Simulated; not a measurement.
## CuI (Marshite, F-43m): vibrational entropy S against temperature, fitted and tested on a withheld row

The database entry behind the starting cell differs from later determinations by our own check (about 0.15 % long (mineral sample)), so it need not match the best structure at ambient conditions.

System: CuI (Marshite, F-43m), 1 Cu and 1 I in the cell. Cell as run: a = 4.138, b = 4.138, c = 4.138 Å, angles 60.0, 60.0, 60.0°, 2 atoms. From the study “CuI (Marshite, F-43m): phonons and vibrational spectra”.

Method: DFT LDA, scalar-relativistic, plane waves, PseudoDojo norm-conserving pseudopotentials. Settings shared by all rows: cutoff 1251.72 eV, 12×12×12 k-mesh, 2×2×2 q-mesh, fixed occupations, PAW set nc. The program's warnings: phonon interpolation lacks quadrupole term. Without the field, the optical modes at Γ form one degenerate level at 156 cm⁻¹. With the macroscopic field of the longitudinal modes the top of the zone-centre spectrum lies at 166 cm⁻¹, against 156 cm⁻¹ without it. The tensors are the static, non-resonant ones, while 532 nm light (2.33 eV) lies above the computed gap. The q mesh stands for a supercell only 8.3 Å across, so branches between the solved wavevectors are rough. Spin-orbit coupling is left out, which can matter for the heavy elements here.

Harmonic thermodynamic functions per atom, from the density of states. Interpolated from a 2×2×2 q mesh, rough between the solved points.

Computed values, one withheld:

```csv
temperature (K),vibrational entropy S (J/mol-atom/K)
0,0.00
50,7.90
100,18.80
200,33.85
300,?
400,50.52
500,56.00
600,60.51
700,64.33
800,67.64
900,70.57
1000,73.19
```

In doubt: a PseudoDojo file used here is known to give poor structures and forces, which bears on pressures, cells, forces and phonons.

Fit the rows given and predict the vibrational entropy S at temperature = 300 K.

**Law.** At high temperature the harmonic entropy is S = 3R [ln(T/θ₀) + 1] + b/T², with kθ₀ the geometric mean of ħω, so S − 3R ln T is a straight line in 1/T² (3R = 24.943 J/(mol K), T in K). Only rows from 300 K up are used. In symbols, S − 3R ln T = c0 + c1 (10⁴/T²), with vibrational entropy S in J/mol-atom/K.

**Fit.** Least squares on 7 rows: the means are 0.026951 for 10⁴/T² and -99.0547 for S − 3R ln T; the sums about the means are Sxx = 0.00210642 and Sxy = 0.0074007. So c1 = Sxy/Sxx = 3.5134 and c0 = -99.0547 − c1 × 0.026951 = -99.1494.

```
temperature (K)    10⁴/T²  S − 3R ln T  computed     fit  computed − fit
            400    0.0625     -98.9275     50.52  50.518           0.002
            500      0.04     -99.0135     56.00  56.005          -0.005
            600  0.027778     -99.0512     60.51  60.509           0.001
            700  0.020408     -99.0762     64.33  64.329           0.001
            800  0.015625     -99.0969     67.64  67.642          -0.002
            900  0.012346     -99.1049     70.57  70.569           0.001
           1000      0.01     -99.1129     73.19  73.189           0.001
```

The intercept is 3R (1 − ln θ₀), so θ₀ = exp(1 − c0/3R) = 145 K, or 101 cm⁻¹.

**Prediction.** At temperature = 300 K, 10⁴/T² = 0.11111, the fit gives S − 3R ln T = -98.7590, so the law predicts 43.513 J/mol-atom/K. The computed value is 43.50 J/mol-atom/K, 0.013 below the prediction (under 0.1 % of it). The row lies beyond the fitted rows, so this is an extrapolation.

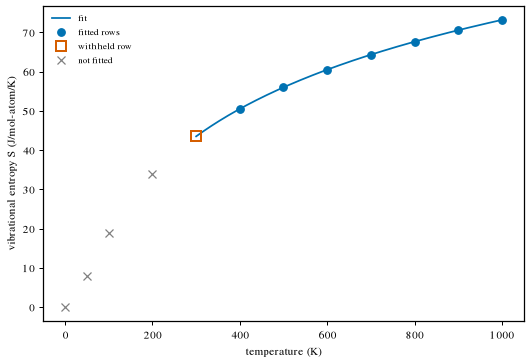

The rows, the fitted law and the withheld row.

Measured cost: 2.1 min on 4 threads of Arm Neoverse V2, shared host (DFPT phonons, LDA, CuI, 2 atoms, k-mesh 12×12×12, cutoff 1251.7 eV, q-mesh 2×2×2).

[Logs are printed without paths, hosts, clocks, repeated set-up lines and the standing remarks that a program may print on its own settings, such as how far it seeks lower states.]

[Hosts, paths, dates, database ids (printed as entryN), source tags and the programs' standing remarks are cut or masked in the printed files.]
